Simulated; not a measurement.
## Geometry relaxation of GaN

GaN (4 atoms in the cell), computed with DFT, PBE, plane-wave PAW, default files, scalar-relativistic, no spin polarisation.

The structure derives from an entry of the Crystallography Open Database. It belongs to a series of runs on one base structure; here: ions relaxed at fixed cell. Figures and captions count atoms from 1; the log counts them from 0 in places.

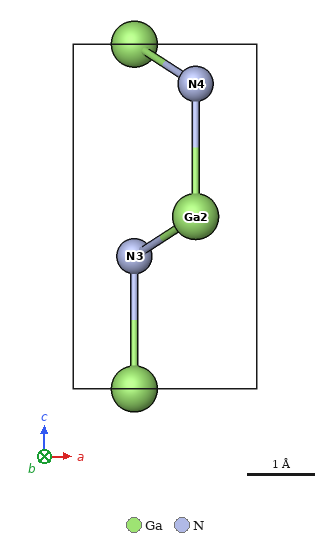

Fig. 1: The input geometry (ball-and-stick view of the cell of the calculation, along the b axis; atoms are numbered from 1 in the order of the input).

Input file
```yaml
crystal:
  lattice:
    - [3.18, 0.0, 0.0]
    - [-1.59, 2.753960784, 0.0]
    - [0.0, 0.0, 5.166]
  atoms:
    - { symbol: Ga, position: [0.3333333333, 0.6666666667, 0.0] }
    - { symbol: Ga, position: [0.6666666667, 0.3333333333, 0.5] }
    - { symbol: "N", position: [0.3333333333, 0.6666666667, 0.385] }
    - { symbol: "N", position: [0.6666666667, 0.3333333333, 0.885] }
kpoints:
  mp_grid: { grid: [12, 12, 7] }
scf:
  occupations: { method: fermi_dirac, width: 0.01 }
hamiltonian:
  xc: pbe
  pseudopotentials: { kind: paw }
output:
  forces: true
  stress: true
  populations: true
  efg:
    quadrupole_moments_barn: { Ga: 0.107, "N": 0.02044 }
    contact_densities: true
relax:
  f_tol: 0.02
  max_steps: 60
```

Launch command:
```bash
dft run input.yaml --threads 1 --pin off --max-ram 3072MiB --backend cpu --events-out ev --progress --plain --runs-dir out
```

The program's output
```
Warning: output.stress: scf.convergence.dr2_threshold = 1e-7 eV (the SCF's general default) is looser than the 4e-10 eV advised for a printed stress (1e-10 eV for each atom of the cell: 4). What an SCF threshold leaves in a stress goes as its square root, and in the free energy as the threshold itself, and one threshold admits the most on a small cell: of the crystals measured, under no hybrid functional and no lock of the moments, on runs that ended without the residual-converged pass, on stresses that held no estimate of that error, the worst erred by over 100 MPa in a component at 1e-7 eV an atom and by under 5 at 1e-10. Every solve of this run answers to scf.convergence.dr2_threshold, and the tensor of one is reported: a single SCF on the reported geometry and on this run's grids (its basis.xc_grid and basis.ecutrho_ratio typed), with scf.convergence.dr2_threshold at 4e-10 eV or tighter, prints it and tightens no other solve. Else set scf.convergence.dr2_threshold to 4e-10 eV or tighter. The threshold is an SCF's pass mark: one that does not reach it within its budget of iterations ends unconverged, or closes short of it on a stop that the run arms, and scf.convergence.dr2_threshold's page says what that costs each kind of run
Engine: dft, aarch64-unknown-linux-gnu
Pseudopotentials: kind: paw
Pseudopotential: Ga, paw, valence charge 13, recommended cutoff 420 eV (normal), Ga.paw
Pseudopotential: N, paw, valence charge 5, recommended cutoff 420 eV (normal), N.paw
Functional definition: PBE
  parameter kappa = 0.804
  parameter beta = 0.06672455060314922
  exchange = pbe_x(kappa = kappa, mu = beta*pi^2/3)
  correlation = pbe_c(beta = beta)
Crystal: 4 atoms, lattice volume = 45.242 Å³
Basis set: ecut = 420 eV, 881 PW (Γ), exchange–correlation on 48×48×72 points (8 copies of the dense FFT grid, shifted against one another)
Bands: 22, of which v1, the nominal top of the filled ones, is band 18 counted from 1 (17 counted from 0)
Symmetry: 12 space group operations
Space group: P63mc (ITA 186), of the structure as read, at distance tolerance 3.6e-5 Å
k-points: 76 of 1008 (time reversal used)
Non-local potential: Ga, projectors of the file, l = 0: 2, l = 1: 2, l = 2: 3, l = 3: 1
Non-local potential: N, projectors of the file, l = 0: 2, l = 1: 2, l = 2: 1
PAW form: soft (Blöchl's): semilocal exchange-correlation on the pseudo side does not see the compensation charge
PAW one-centre angular grid: Ga, 590 points (default); XC on 64 Gauss nodes
PAW one-centre angular grid: N, 110 points (default); XC on 64 Gauss nodes
Initial density: superposition of atomic densities (neutral atoms: chi_scale 0, normalization atom), corrected by the library's trained network
Initial wavefunctions: pseudopotential atomic-orbital guess
Functional: x = pbe(κ = 0.804, μ = 0.2195149727645171), c = pbe(β = 0.06672455060314922)
SCF iter   1: F=—  HF=-8335.778352 eV  |F-HF|=—  |Δ(HF+E_count)|=         —  Δρ=8.33e-4  dr2=1.57e-4  ethr=1.77e-3  ⟨swp⟩=5.3  Hψ=7025  notcnv=0
preconditioner: auto → Resta (q_TF=auto, 2.626 Å⁻¹)  ε∞=5.0  [insulator: Δε(μ)=1.925 eV  Ē_g=16.657 eV  σ=0.010 eV  W_gap=1.00  n_scr=22 (ndim 8)  ℏωp=33.1 eV  f_vac=0.010  D(μ)=0.00/eV (n_scr^D=0)  ε∞_Penn≈5.0]
SCF iter   2: F=—  HF=-8335.778986 eV  |F-HF|=—  |Δ(HF+E_count)|=   6.34e-4  Δρ=4.16e-4  dr2=3.09e-5  ethr=4.37e-7  ⟨swp⟩=2.4  Hψ=3976  notcnv=0
SCF iter   3: F=—  HF=-8335.779105 eV  |F-HF|=—  |Δ(HF+E_count)|=   1.19e-4  Δρ=1.92e-4  dr2=8.43e-6  ethr=2.78e-8  ⟨swp⟩=2.6  Hψ=6583  notcnv=0
iter 4 did not close the SCF: its close was put off for the readings that it lacked (scf_convergence_deferred on its scf_iter line)
SCF iter   4: F=-8335.779134 eV  HF=-8335.779132 eV  |F-HF|=2.00e-6  |Δ(HF+E_count)|=   2.65e-5  Δρ=5.30e-5  dr2=1.03e-6  ethr=2.34e-8  ⟨swp⟩=2.0  Hψ=3010  notcnv=0
iter 5 did not close the SCF: its close was put off for the readings that it lacked (scf_convergence_deferred on its scf_iter line)
SCF iter   5: F=-8335.779134 eV  HF=-8335.779134 eV  |F-HF|=2.49e-7  |Δ(HF+E_count)|=   2.18e-6  Δρ=1.87e-5  dr2=1.15e-7  ethr=2.85e-9  ⟨swp⟩=2.0  Hψ=2979  notcnv=0
SCF iter   6: F=-8335.779134 eV  HF=-8335.779134 eV  |F-HF|=2.48e-9  |Δ(HF+E_count)|=   2.76e-7  Δρ=4.94e-6  dr2=1.02e-8  ethr=3.20e-10  ⟨swp⟩=1.0  Hψ=5016  notcnv=0
SCF 1 converged in 6 iterations: F = -8335.779134 eV  dr2 = 1.02e-8
  greatest PAW one-centre occupation: 0.995 electrons in one spin orbital (limit 2), on the Ga atom at site 1 (counted from 0), in its partial waves of l = 2
relax step   1: F+E_penalty+E_count = -8335.77913441 eV  Δ(F+E_penalty+E_count) = +0.000e0 eV  max|allowed force component| = 4.435e-1 eV/Å  Δτ_max = 0.0000 Å  (6 SCF iters, dr2 threshold 1.00e-5 eV, accepted)
Initial density: handed on by an earlier stage of this run
Initial wavefunctions: those handed on with the density
iter 1 solved again at ethr=9.92e-7 eV; its pass at ethr=3.10e-3 eV (dr2=3.57e-4 eV) is discarded
SCF iter   1: F=—  HF=-8335.788656 eV  |F-HF|=—  |Δ(HF+E_count)|=         —  Δρ=1.32e-3  dr2=3.63e-4  ethr=9.92e-7  ⟨swp⟩=2.0  Hψ=5720  notcnv=0
preconditioner: auto → Resta (q_TF=auto, 2.626 Å⁻¹)  ε∞=5.0  [insulator: Δε(μ)=1.951 eV  Ē_g=16.658 eV  σ=0.010 eV  W_gap=1.00  n_scr=22 (ndim 8)  ℏωp=33.1 eV  f_vac=0.010  D(μ)=0.00/eV (n_scr^D=0)  ε∞_Penn≈5.0]
SCF iter   2: F=—  HF=-8335.788570 eV  |F-HF|=—  |Δ(HF+E_count)|=   8.68e-5  Δρ=6.68e-4  dr2=1.03e-4  ethr=9.92e-7  ⟨swp⟩=2.2  Hψ=2838  notcnv=0
SCF iter   3: F=-8335.788554 eV  HF=-8335.788554 eV  |F-HF|=6.01e-7  |Δ(HF+E_count)|=   1.54e-5  Δρ=9.28e-5  dr2=3.33e-6  ethr=3.41e-8  ⟨swp⟩=3.0  Hψ=7368  notcnv=0
SCF 2 converged in 3 iterations: F = -8335.788554 eV  dr2 = 3.33e-6
  greatest PAW one-centre occupation: 0.995 electrons in one spin orbital (limit 2), on the Ga atom at site 0 (counted from 0), in its partial waves of l = 2
relax step   2: F+E_penalty+E_count = -8335.78855364 eV  Δ(F+E_penalty+E_count) = -9.419e-3 eV  max|allowed force component| = 3.198e-1 eV/Å  Δτ_max = 0.0062 Å  (3 SCF iters, dr2 threshold 1.23e-5 eV, accepted)
SCF iter   1: F=—  HF=-8335.798421 eV  |F-HF|=—  |Δ(HF+E_count)|=         —  Δρ=3.38e-3  dr2=2.45e-3  ethr=6.59e-5  ⟨swp⟩=3.4  Hψ=4982  notcnv=0
preconditioner: auto → Resta (q_TF=auto, 2.626 Å⁻¹)  ε∞=5.0  [insulator: Δε(μ)=1.974 eV  Ē_g=16.653 eV  σ=0.010 eV  W_gap=1.00  n_scr=22 (ndim 8)  ℏωp=33.1 eV  f_vac=0.009  D(μ)=0.00/eV (n_scr^D=0)  ε∞_Penn≈5.0]
SCF iter   2: F=—  HF=-8335.797891 eV  |F-HF|=—  |Δ(HF+E_count)|=   5.30e-4  Δρ=1.70e-3  dr2=7.04e-4  ethr=6.81e-6  ⟨swp⟩=2.0  Hψ=2582  notcnv=0
SCF iter   3: F=—  HF=-8335.797795 eV  |F-HF|=—  |Δ(HF+E_count)|=   9.59e-5  Δρ=2.43e-4  dr2=2.28e-5  ethr=1.96e-6  ⟨swp⟩=2.0  Hψ=3230  notcnv=0
SCF iter   4: F=—  HF=-8335.797800 eV  |F-HF|=—  |Δ(HF+E_count)|=   5.29e-6  Δρ=1.49e-4  dr2=8.86e-6  ethr=1.78e-8  ⟨swp⟩=4.3  Hψ=6123  notcnv=0
SCF iter   5: F=-8335.797796 eV  HF=-8335.797796 eV  |F-HF|=4.91e-8  |Δ(HF+E_count)|=   4.55e-6  Δρ=2.65e-5  dr2=2.59e-7  ethr=1.78e-8  ⟨swp⟩=4.0  Hψ=6077  notcnv=0
SCF 3 converged in 5 iterations: F = -8335.797796 eV  dr2 = 2.59e-7
relax step   3: F+E_penalty+E_count = -8335.79779589 eV  Δ(F+E_penalty+E_count) = -9.242e-3 eV  max|allowed force component| = 3.699e-2 eV/Å  Δτ_max = 0.0157 Å  (5 SCF iters, dr2 threshold 6.39e-6 eV, accepted)
SCF iter   1: F=—  HF=-8335.797930 eV  |F-HF|=—  |Δ(HF+E_count)|=         —  Δρ=3.27e-4  dr2=2.22e-5  ethr=6.40e-7  ⟨swp⟩=2.5  Hψ=4604  notcnv=0
preconditioner: auto → Resta (q_TF=auto, 2.626 Å⁻¹)  ε∞=5.0  [insulator: Δε(μ)=1.978 eV  Ē_g=16.652 eV  σ=0.010 eV  W_gap=1.00  n_scr=22 (ndim 8)  ℏωp=33.1 eV  f_vac=0.009  D(μ)=0.00/eV (n_scr^D=0)  ε∞_Penn≈5.0]
SCF iter   2: F=—  HF=-8335.797908 eV  |F-HF|=—  |Δ(HF+E_count)|=   2.18e-5  Δρ=1.62e-4  dr2=5.93e-6  ethr=6.15e-8  ⟨swp⟩=2.0  Hψ=3319  notcnv=0
SCF iter   3: F=—  HF=-8335.797908 eV  |F-HF|=—  |Δ(HF+E_count)|=   4.88e-7  Δρ=2.48e-5  dr2=1.87e-7  ethr=1.65e-8  ⟨swp⟩=2.0  Hψ=2970  notcnv=0
SCF iter   4: F=-8335.797908 eV  HF=-8335.797908 eV  |F-HF|=7.95e-8  |Δ(HF+E_count)|=   3.09e-8  Δρ=1.29e-5  dr2=5.29e-8  ethr=2.78e-10  ⟨swp⟩=4.1  Hψ=6089  notcnv=0
SCF 4 converged in 4 iterations: F = -8335.797908 eV  dr2 = 5.29e-8
relax step   4: F+E_penalty+E_count = -8335.79790775 eV  Δ(F+E_penalty+E_count) = -1.119e-4 eV  max|allowed force component| = 4.287e-4 eV/Å  Δτ_max = 0.0015 Å  (4 SCF iters, accepted)
```

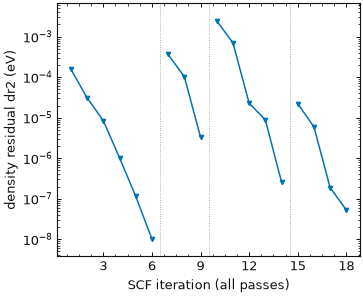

Fig. 2: Convergence of the self-consistent field: density residual dr2 against the SCF iteration. The dotted lines part the SCF passes of the relaxation: geometry steps, rejected trials and re-solves on a re-selected basis. The passes take 6, 3, 5 and 4 iterations.

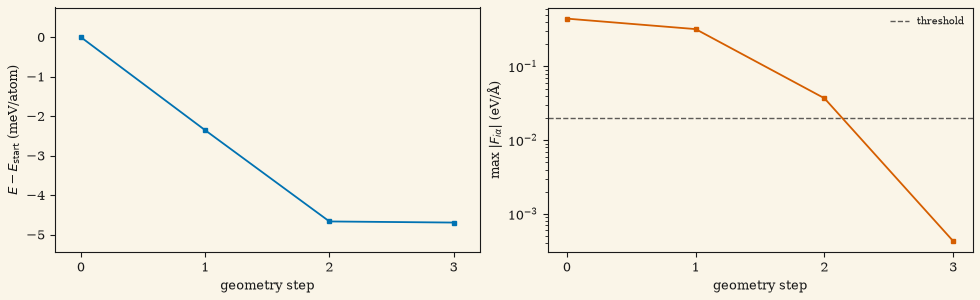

Fig. 3: Progress of the relaxation, step by step (the first geometry is step 0 here and step 1 in the log).

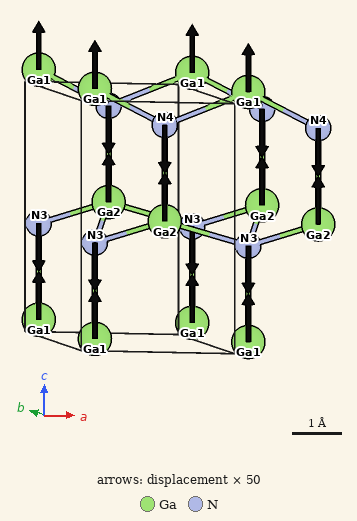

Fig. 4: The starting structure with the displacements as black arrows, magnified 50 times (ball-and-stick view of the cell of the calculation, repeated 2 × 2 × 1, seen slightly off an axis). The largest moves, 0.020 Å, are those of Ga1, Ga2, N3 and N4. By element the largest moves are Ga 0.020 Å, N 0.020 Å. The cell stays as it was. Among the contacts that change: Ga1–N3 1.989 → 1.948 Å, Ga1–N4 1.930 → 1.943 Å. The space group stays P6_3mc (No. 186). After 3 geometry steps the energy has fallen by 4.7 meV per atom. The largest force component goes from 0.44 to 0.00043 eV/Å. (Atoms are counted from 1 in the order of the input.)

```
NSCF: frozen V_eff on 76 k-points
the band table was solved once a step of the walk had ended and its energy, with any forces and stress, was formed, with the checks that follow a solve (8728 applications of the Hamiltonian). They found nothing against the state; the energy, forces and stress were not computed again (output.eigenvalues in the input reference)
SCF converged after 4 iterations
Free energy (F): -8335.797908 eV
Harris-Foulkes:  -8335.797908 eV  (|F-HF|=7.95e-8)
Internal energy: -8335.797908 eV  (E = F + TS)
E sigma→0 (E₀):  -8335.797908 eV
Fermi energy:    10.833534 eV
--- Per-component energies (eV) ---
  E_band       = -5.309871
  E_kinetic    = 495.404836
  E_local      = -3889.077684  (includes V_loc(G=0)·N_el)
  E_nonlocal   = 948.907635
  E_hartree    = 1791.500306
  E_xc         = -257.979765
  E_vxc        = -268.793886  (∫ρ·V_xc dr)
  E_paw        = -4240.770434  (= ΣΔE_a)
  E_vpaw       = -874.760125  (= ΣTr[D̂ρ^β])
  E_aug_tail   = 0.000047  (compensation charges beyond the density's cutoff)
  E_ewald      = -3183.782848
  E_smearing   = -0.000000  (= −TS)
  E_closure    = -0.000000  (closes the sum)
  Σ components = -8335.797908   (vs F -8335.797908, Δ=0.00e0)
--- Forces (eV/Å), atoms counted from 1 ---
  atom   1  Ga     0.00000000     0.00000000     0.00055360
  atom   2  Ga    -0.00000000    -0.00000000     0.00055360
  atom   3  N     -0.00000000     0.00000000    -0.00030384
  atom   4  N     -0.00000000    -0.00000000    -0.00030384
  max |Σ_I F_I| component: 5.00e-4 eV/Å
--- Stress (GPa, compression-positive) ---
        7.020085      -0.000000      -0.000000
       -0.000000       7.020085       0.000000
       -0.000000       0.000000       7.835483
  P = ⅓ Tr σ = 7.2919 GPa (72.919 kbar)
--- PAW observables at the nuclei: V_zz in 10²¹ V/m², potentials from the cell's mean, atoms counted from 1 ---
  atom   1  Ga V_zz =    +0.432649   η = 0.0000   by run symmetry: allowed   C_q = +1.1194 MHz
            electrostatic potential = -4134.785243 V   contact ρ = 187399.356030 e/Å³
  atom   2  Ga V_zz =    +0.432649   η = 0.0000   by run symmetry: allowed   C_q = +1.1194 MHz
            electrostatic potential = -4134.785243 V   contact ρ = 187399.356030 e/Å³
  atom   3  N  V_zz =    +0.022693   η = 0.0000   by run symmetry: allowed   C_q = +0.0112 MHz
            electrostatic potential = -518.230526 V   contact ρ = 1413.864034 e/Å³
  atom   4  N  V_zz =    +0.022693   η = 0.0000   by run symmetry: allowed   C_q = +0.0112 MHz
            electrostatic potential = -518.230526 V   contact ρ = 1413.864034 e/Å³
--- Band table (eV; the first three rows and the last of 76) ---
  k-point 0: bands = ["-6.2153", "-5.2842", "-3.6473", "-3.6329", "-3.6329", "-3.5700", "-3.5700", "-3.3746", "-3.3746", "-3.2738", "-3.2738", "-2.0139", "2.7431", "8.7901", "8.7901", "9.8163", "9.8408", "9.8408", "11.8188", "14.1353", "19.1114", "19.7804"]
  k-point 1: bands = ["-6.1547", "-5.3071", "-3.6319", "-3.6319", "-3.6313", "-3.5750", "-3.5750", "-3.3676", "-3.3676", "-3.2770", "-3.2770", "-2.2319", "3.1279", "8.8398", "8.8398", "9.1884", "9.7865", "9.7865", "12.3526", "14.1779", "18.9648", "19.8020"]
  k-point 2: bands = ["-5.9874", "-5.3862", "-3.6277", "-3.6277", "-3.5881", "-3.5881", "-3.5691", "-3.3495", "-3.3495", "-3.2871", "-3.2871", "-2.6947", "4.0880", "8.0042", "8.9796", "8.9796", "9.6349", "9.6349", "13.2246", "14.2666", "18.6237", "19.2316"]
  k-point 75: bands = ["-5.1123", "-5.1123", "-3.5254", "-3.5087", "-3.5087", "-3.4634", "-3.3524", "-3.3518", "-3.3308", "-3.3308", "-1.5811", "-1.5811", "3.6718", "3.6718", "5.3408", "5.8931", "8.2956", "8.2956", "16.4154", "16.4154", "16.8185", "17.5415"]
--- Relaxed structure (4 steps of the walk, 4 accepted, 0 SCFs on fresh bases) ---
  F+E_penalty+E_count = -8335.79790775 eV   max|allowed force component| = 4.287e-4 eV/Å
  atoms:
    - { symbol: Ga, position: [0.3333333333333333, 0.6666666666666666, 0.0039402197404095314] }
    - { symbol: Ga, position: [0.6666666666666665, 0.3333333333333333, 0.5039402197404095] }
    - { symbol: N, position: [0.3333333333333333, 0.6666666666666666, 0.3810597802595905] }
    - { symbol: N, position: [0.6666666666666665, 0.3333333333333333, 0.8810597802595904] }
--- Löwdin populations: 4 sites ---
  site symbol       q [e]
     0     Ga     12.2242
     1     Ga     12.2242
     2      N      5.7388
     3      N      5.7388
  spilling = 0.002055 (of n_electrons = 36.000000)
```

File populations.tsv
```
# site	symbol	l	j	q
# orbitals = lowdin
# n_electrons = 36.000000
# spilling = 0.002055
0	Ga	0_4S	-	0.820296
0	Ga	1_4P	-	1.425972
0	Ga	2_3D	-	9.977907
1	Ga	0_4S	-	0.820296
1	Ga	1_4P	-	1.425972
1	Ga	2_3D	-	9.977907
2	N	0_2S	-	1.405551
2	N	1_2P	-	4.333289
3	N	0_2S	-	1.405551
3	N	1_2P	-	4.333289
```

Trajectory as extended XYZ (Å, eV, eV/Å), 4 frames, from step=1 to step=4
```
4
Lattice="3.1800 0.0000 0.0000 -1.5900 2.7540 0.0000 0.0000 0.0000 5.1660" Properties=species:S:1:pos:R:3:forces:R:3 step=1 energy=-8335.77913
Ga    0.0000    1.8360    0.0000    0.0000   0.0000   0.4435
Ga    1.5900    0.9180    2.5830    0.0000   0.0000   0.4435
N     0.0000    1.8360    1.9889    0.0000   0.0000  -0.4435
N     1.5900    0.9180    4.5719    0.0000   0.0000  -0.4435
4
Lattice="3.1800 0.0000 0.0000 -1.5900 2.7540 0.0000 0.0000 0.0000 5.1660" Properties=species:S:1:pos:R:3:forces:R:3 step=2 energy=-8335.78855
Ga    0.0000    1.8360    0.0062    0.0000   0.0000   0.3187
Ga    1.5900    0.9180    2.5892    0.0000   0.0000   0.3187
N     0.0000    1.8360    1.9828    0.0000   0.0000  -0.3209
N     1.5900    0.9180    4.5658    0.0000   0.0000  -0.3209
4
Lattice="3.1800 0.0000 0.0000 -1.5900 2.7540 0.0000 0.0000 0.0000 5.1660" Properties=species:S:1:pos:R:3:forces:R:3 step=3 energy=-8335.79780
Ga    0.0000    1.8360    0.0219    0.0000   0.0000  -0.0369
Ga    1.5900    0.9180    2.6049    0.0000   0.0000  -0.0369
N     0.0000    1.8360    1.9670    0.0000   0.0000   0.0371
N     1.5900    0.9180    4.5500    0.0000   0.0000   0.0371
4
Lattice="3.1800 0.0000 0.0000 -1.5900 2.7540 0.0000 0.0000 0.0000 5.1660" Properties=species:S:1:pos:R:3:forces:R:3 step=4 energy=-8335.79791
Ga    0.0000    1.8360    0.0204    0.0000   0.0000   0.0006
Ga    1.5900    0.9180    2.6034    0.0000   0.0000   0.0006
N     0.0000    1.8360    1.9686    0.0000   0.0000  -0.0003
N     1.5900    0.9180    4.5516    0.0000   0.0000  -0.0003
```

Results in brief

| quantity | value |
| --- | --- |
| outcome | converged |
| space group (tolerance 0.01 Å) | P6₃mc (186) |
| electrons treated | 36 |
| free energy | −8335.7979 eV |
| Fermi energy | 10.834 eV |
| gap on the k-point mesh | 1.98 eV |
| pressure | 7.29 GPa |
| final volume | 45.24 Å³ |
| field gradient V_zz (10²¹ V/m²) | Ga 0.43, Ga 0.43, N 0.0227, N 0.0227 |
| largest force (length of the vector) at the end | 0.001 eV/Å |
| final cell | a = 3.180 Å, b = 3.180 Å, c = 5.166 Å, α = 90.00°, β = 90.00°, γ = 120.00° |
| hardware | 1 thread of Arm Neoverse V2, 24 GiB of memory available, shared host |
| wall time | 25 s |
| peak memory | 0.41 GiB |

Notes

Warnings of the run: the SCF threshold is looser than advised for the printed stress. The cell is under a pressure of 7.3 GPa at this level, so it is not at its equilibrium volume.
